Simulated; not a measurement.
# Single-point calculation, with input and output: CHN

The run: single-point calculation of CHN. Method and program: RKS r2SCAN-D4/def2-TZVPPD.

The geometry comes from this level: PBE0-D4/def2-TZVP.

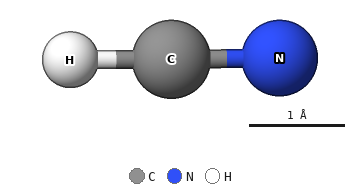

Figure 1. The structure as given in the input (ball-and-stick view, seen at a tilt).

### The input
```yaml
crystal:
  periodic: [false, false, false]
  atoms:
    - {symbol: C, position_ang: [-0.082450, -0.049620, -2.294870]}
    - {symbol: N, position_ang: [-0.964002, 0.615376, -1.988235]}
    - {symbol: H, position_ang: [0.741669, -0.670795, -2.572703]}
basis:
  gaussian: {orbitals: "def2-TZVPPD.json"}
hamiltonian: {xc: r2scan, dispersion: d4}
```

Hardware: 4 threads of Intel Xeon, 31 GiB of memory available, shared host.

Launched with:
```bash
dft run in.yaml --threads 4 --pin off --events-out ev --progress --plain --max-ram 9574MiB
```

### Log
```
Functional definition: r2SCAN
  name "r2SCAN"
  cite "Furness, Kaplan, Ning, Perdew & Sun, J. Phys. Chem. Lett. 11, 8208 (2020) doi:10.1021/acs.jpclett.0c02405"
  cite "Furness, Kaplan, Ning, Perdew & Sun, J. Phys. Chem. Lett. 11, 9248 (2020) doi:10.1021/acs.jpclett.0c03077"
  parent r2scan
  parameter k0 = 0.174
  parameter k1 = 0.065
  parameter a1 = 4.9479
  exchange = r2scan_x(k0 = k0, k1 = k1, a1 = a1)
  correlation = r2scan_c
412 factors; their error is unknown
mean field evaluation 1: about -2537.7952 eV, gradient 4.4e1 eV
mean field evaluation 2: about -2527.6696 eV, gradient 7.7e1 eV
mean field evaluation 4: about -2541.6616 eV, gradient 2.5e0 eV
mean field evaluation 8: about -2541.6736 eV, gradient 3.5e-2 eV
mean field -2541.67359807 eV, -93.4047819210 hartree, gradient 5.3e-5 eV, S^2 0.000000; 0 other end points of the search recorded, 0 dependent functions left out
reference -2541.67360612 eV, -93.4047822168 hartree; 7, 7 occupied and 84, 84 virtual orbitals, 412 factors
Total energy: -2541.67778505 eV, -93.4049357896 hartree
```

### Results in brief

| quantity | value |
| --- | --- |
| outcome | converged |
| total energy | −2541.6778 eV |
| mean-field energy | −2541.6736 eV |
| dispersion energy | −0.0042 eV |
| SCF solution under orbital rotations | stable |
| peak memory | 0.46 GiB |

Timing: the r2SCAN-D4/def2-TZVPPD run behind this (3 atoms in its input) took 0.3 s on 4 threads of Intel Xeon 6975P-C. The machine was shared, so the time is rough. The program was a development build.
